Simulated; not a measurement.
# What TaN (Fm-3m) distorts into, part 3 of 3

Wanted: the energy along a soft mode of TaN (Fm-3m) and the structure at the end.

DFT PBEsol, scalar-relativistic, plane waves, PAW; PAW set soft_1.

So far. Step 5 (Energy along the mode, all amplitudes (two of the runs …): The lowest of the steps tried is at 0.14 Å, 17.4 meV/atom below the parent; the bottom of the well need not coincide with a step. Step 7 (The new phase in its own primitive cell): The largest force component left is 0.093 meV/Å and the pressure is 0.000 GPa, within the tolerances set. The cell now holds 10.49 Å³/atom. The relaxed cell has a, b, c = 4.390, 8.872, 4.309 Å (conventional setting).

## (8) Modes of the new phase, k-mesh 12×12×12

A relaxed structure may still be a saddle point, so its zone-centre modes are computed. No field response is asked, since the mesh shows no gap.

input.yaml reads:

```yaml
crystal:
  lattice:
    - [-2.1949955821, 4.4357808644, 2.1543517399]
    - [2.1949955821, -4.4357808644, 2.1543517399]
    - [2.1949955821, 4.4357808644, -2.1543517399]
  atoms:
    - { symbol: Ta, position: [0.6124775026, 0.2715454792, 0.8840229818] }
    - { symbol: Ta, position: [0.1124775026, 0.2284545208, 0.3409320234] }
    - { symbol: Ta, position: [0.8875224974, 0.7715454792, 0.6590679766] }
    - { symbol: Ta, position: [0.3875224974, 0.7284545208, 0.1159770182] }
    - { symbol: "N", position: [0.8613436074, 0.2717878189, 0.1331314264] }
    - { symbol: "N", position: [0.3613436074, 0.2282121811, 0.5895557885] }
    - { symbol: "N", position: [0.1386563926, 0.7282121811, 0.8668685736] }
    - { symbol: "N", position: [0.6386563926, 0.7717878189, 0.4104442115] }
kpoints:
  mp_grid: { grid: [12, 12, 12] }
hamiltonian:
  xc: pbesol
  pseudopotentials: { kind: paw, paw: { folder: soft_1 }, xc_functional: pbe }
scf:
  occupations: { method: methfessel_paxton, width: 0.2 }
output:
  eigenvalues: true
phonons:
  method: dfpt
```

Launch:

```
$ dft run input.yaml --threads 4 --pin off --max-ram 10240MiB --backend cpu --events-out ev --progress --plain --runs-dir out
```

Numbers of over 12 decimals in the logs are rounded to 6 here.

Output:

```text
zone centre: on kpoints.mp_grid the ground state, and the responses unless they are solved on pairs of k-points, stand on 476 of the mesh's 1728 k-points, reduced under 2 symmetry operations, with k and −k counted as one. Each operation leaves every solved displacement unchanged or reverses it
[...]
Crystal: 8 atoms, lattice volume = 83.904 Å³
Basis set: ecut = 420 eV, 1631 PW (Γ), exchange–correlation on 80×80×80 points (8 copies of the dense FFT grid, shifted against one another)
Bands: 44, of which v1, the nominal top of the filled ones, is band 36 counted from 1 (35 counted from 0)
Symmetry: 8 space group operations
k-points: 476 of 1728 (irreducible under 2 space group operations, time reversal used)
[...]
SCF iter   1: F=—  HF=-40753.182542 eV  |F-HF|=—  |Δ(HF+E_count)|=         —  Δρ=5.21e-2  dr2=3.15e0  ethr=3.10e-3  ⟨swp⟩=4.6  Hψ=77934  notcnv=0
[...]
SCF iter  10: F=-40752.379576 eV  HF=-40752.379576 eV  |F-HF|=1.46e-11  |Δ(HF+E_count)|=  2.91e-11  S|Δr|=    0.00e0  Δρ=4.46e-8  dr2=1.48e-12  ethr=1.00e-12  ⟨swp⟩=12.2  Hψ=103335  notcnv=0
SCF 1 converged in 10 iterations: F = -40752.379576 eV  dr2 = 1.48e-12
[...]
DFPT response loops at Γ: preconditioner auto → Kerker (q_TF=auto, 2.660 Å⁻¹) (partly filled bands, converged f_vac=0.000); β = 1.00, the filter's whole step (`scf.mixing.beta` (0.50) is not read by the response loops under this deck's `scf.mixing.preconditioner`; to damp them name `kerker` or `kerker_dos`, under which they read `scf.mixing.beta`, and type it under 1.00, their step now; both keys bind the ground state too); Broyden in place of MSR1
SCF converged after 10 iterations
[...]
Free energy (F): -40752.379576 eV
[...]
Internal energy: -40752.380174 eV  (E = F + TS)
E sigma→0 (E₀):  -40752.379725 eV
Entropy (-TS):   0.000598 eV (0.075 meV/atom)
Fermi energy:    21.298663 eV
[...]
--- Band table (eV; the first three rows and the last of 476) ---
  k-point 0: bands = [... 32 lower, 17.9515, 19.4759, 19.5286, 19.6907, 19.8192, 19.9092, 22.0534, 22.1017, ... 4 higher]
  k-point 1: bands = [... 32 lower, 17.8215, 19.5942, 19.6055, 19.7049, 19.8244, 20.0292, 22.1746, 22.4119, ... 4 higher]
  k-point 2: bands = [... 32 lower, 17.7948, 19.5575, 19.7010, 19.8130, 20.1122, 20.3916, 22.4634, 22.9183, ... 4 higher]
  k-point 475: bands = [... 32 lower, 17.1736, 17.4681, 17.5281, 18.3898, 21.9976, 22.0555, 22.5584, 23.3034, ... 4 higher]
--- Phonons (Γ-DFPT): 6 representative perturbations + reference, on 476 of 1728 k-points (Σ response iterations 19) ---
  k mesh reduced under 2 symmetry operations, with k and −k counted as one. Each operation leaves every solved displacement unchanged or reverses it
  ASR residual: 1.428e-5 → 0.000e0 eV/Å²; symmetrization residual: 2.958e-6 eV/Å²
  ASR residual per site (eV/Å²): 1.30e-5 1.30e-5 1.30e-5 1.30e-5 1.43e-5 1.43e-5 1.43e-5 1.43e-5
  Γ frequencies (cm⁻¹): 0.00 0.00 0.00 52.24 89.78 104.17 106.08 113.81 124.82 146.03 152.81 194.96 400.66 450.44 460.76 480.58 483.92 511.90 519.50 524.61 537.88 539.98 586.39 597.22
  non-analytic LO–TO correction: not included (Born effective charges unavailable; polar crystals: no LO–TO splitting at Γ)
```

It took 7.6 min on 4 threads of Arm Neoverse V1, shared host; peak memory 5.2 GiB; 29 min of CPU time.

This step gave:

- sum-rule residual before enforcement: 1.43e-5 eV/Å²
- point group: mmm
- highest optical mode at the zone centre (no LO-TO term): 597.2 cm⁻¹
- lowest optical zone-centre mode: 52.24 cm⁻¹

Patterns of degenerate modes are one choice out of their space. The modes at Γ (shares of kinetic energy by element, %):

| mode | frequency (cm⁻¹) | symmetry | Ta % | N % |
| --- | --- | --- | --- | --- |
| 1 | 0.0 | acoustic | 93 | 7 |
| 2 | 0.0 | acoustic | 93 | 7 |
| 3 | 0.0 | acoustic | 93 | 7 |
| 4 | 52.2 | B1g | 95 | 5 |
| 5 | 89.8 | B3g | 95 | 5 |
| 6 | 104.2 | Au | 94 | 6 |
| 7 | 106.1 | B2u | 94 | 6 |
| 8 | 113.8 | Ag | 94 | 6 |
| 9 | 124.8 | B2g | 95 | 5 |
| 10 | 146.0 | B3u | 100 | 0 |
| 11 | 152.8 | B1g | 100 | 0 |
| 12 | 195.0 | Ag | 99 | 1 |
| 13 | 400.7 | B2u | 8 | 92 |
| 14 | 450.4 | B3u | 7 | 93 |
| 15 | 460.8 | Ag | 6 | 94 |
| 16 | 480.6 | B1g | 5 | 95 |
| 17 | 483.9 | B1u | 7 | 93 |
| 18 | 511.9 | Au | 6 | 94 |
| 19 | 519.5 | B3g | 5 | 95 |
| 20 | 524.6 | B2u | 5 | 95 |
| 21 | 537.9 | Ag | 1 | 99 |
| 22 | 540.0 | B2g | 5 | 95 |
| 23 | 586.4 | B3u | 0 | 100 |
| 24 | 597.2 | B1g | 0 | 100 |

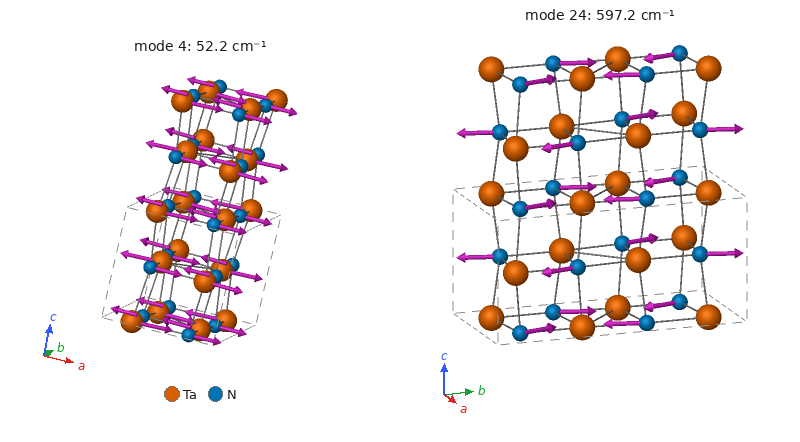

Displacement patterns of modes 4 and 24 at Γ; arrows are exaggerated. 1×1×2 conventional cells are drawn. Some periodic images of atoms are drawn too.

Before it was imposed, the acoustic sum rule was missed by 1.4e-5 eV/Å². Small misses are needed for a sound result but don't prove that mesh and cutoff are converged. The lowest optical mode is real, 52.2 cm⁻¹.

## (9) Summary of results

* unstable mode of the parent: q = (0.25, -0.5, -0.25), 179i cm⁻¹
* depth at the lowest point sampled: 17.4 meV/atom
* largest atomic shift at that point: 0.14 Å
* space group reached (within 0.01 Å): Ibam
* energy gained over the parent (first relaxation, on the mesh of the frozen mode): 57.1 meV/atom
* volume per atom, phase reached: 10.5 Å³
* lowest optical zone-centre mode, phase reached: 52.2 cm⁻¹
* highest optical mode at the zone centre (no LO-TO term), phase reached: 597 cm⁻¹

**Reading.** Along this mode the structure falls into Ibam, 57.1 meV/atom below the parent. At the parent's cell the well is 17.39 meV/atom deep on the steps tried, with its lowest point at a shift of 0.14 Å. Relaxing atoms and cell changes the gain by +39.72 meV/atom against the lowest step (energies at zero smearing). Most of the total comes from this relaxation. The new phase has no imaginary mode at the zone centre of its cell; other wavevectors were not checked. Of the 4 patterns followed to their end from this parent, this one ends 1.08 meV/atom above the lowest, P4/nmm. Each path keeps the symmetry of its pattern, so a lower phase may lie along a pattern not tried. With no gap, or one that is small against the smearing, the frequencies hang on the k mesh and the smearing, most of all near Kohn anomalies. Spin-orbit coupling is left out, which can matter for the heavy elements here. The PAW files were made for PBE and serve the other functionals too.

[Logs are printed without paths, hosts, clocks, repeated set-up lines and the standing remarks that a program may print on its own settings, such as how far it seeks lower states.]

[Hosts, paths, dates, database ids (printed as entryN), source tags and the programs' standing remarks are cut or masked in the printed files.]
